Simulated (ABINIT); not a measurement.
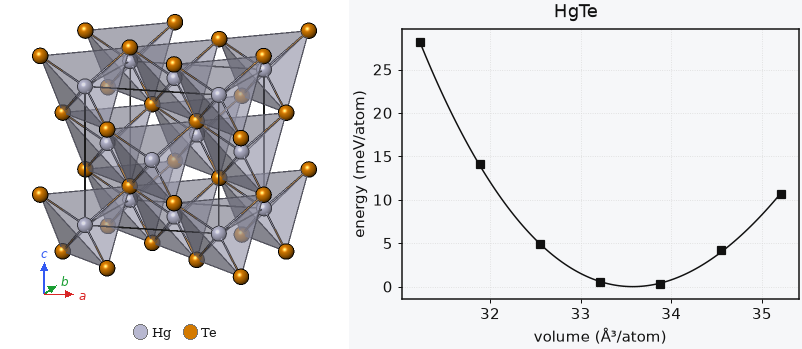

The figure shows the energy against volume for HgTe, space group F-43m (No. 216). The conventional cell is drawn beside the plot.

Cell as given: a = 4.546 Å, b = 4.546 Å, c = 4.546 Å, α = 60.00°, β = 60.00°, γ = 60.00°; 2 atoms.

Computed with ABINIT 10.8.3: plane-wave DFT, no spin polarisation; energies at scaled volumes of the given cell, shape and fractions fixed, counted from the fit's minimum, third-order Birch-Murnaghan fit. Level: LDA.

- k mesh: 7×7×7
- occupations: Fermi–Dirac
- smearing width: 0.05 eV
- potentials: HGH LDA semicore
- wave cutoff: 625.9 eV

### What equilibrium volume and bulk modulus follow from the curve?

A third-order Birch–Murnaghan fit gives V0 = 33.58 Å³/atom, B0 = 47.6 GPa and B′ = 4.9.

Caveats: pressures at fixed basis lie under the slope of the energies; spin-orbit coupling left out, heavy elements; the cutoff is too low for a sound stress, which is left out.

The computed values:

| volume (Å³/atom) | energy (meV/atom) |
| --- | --- |
| 31.22 | 28.22 |
| 31.89 | 14.07 |
| 32.55 | 4.93 |
| 33.22 | 0.51 |
| 33.88 | 0.27 |
| 34.54 | 4.18 |
| 35.21 | 10.67 |

The LDA equation of state behind this (2 atoms in its input) took 2.1 min of wall time on one thread of Arm Neoverse V1. Launch command: `abinit run.abi > log 2>&1`. The host was shared with other jobs, which can slow a run.
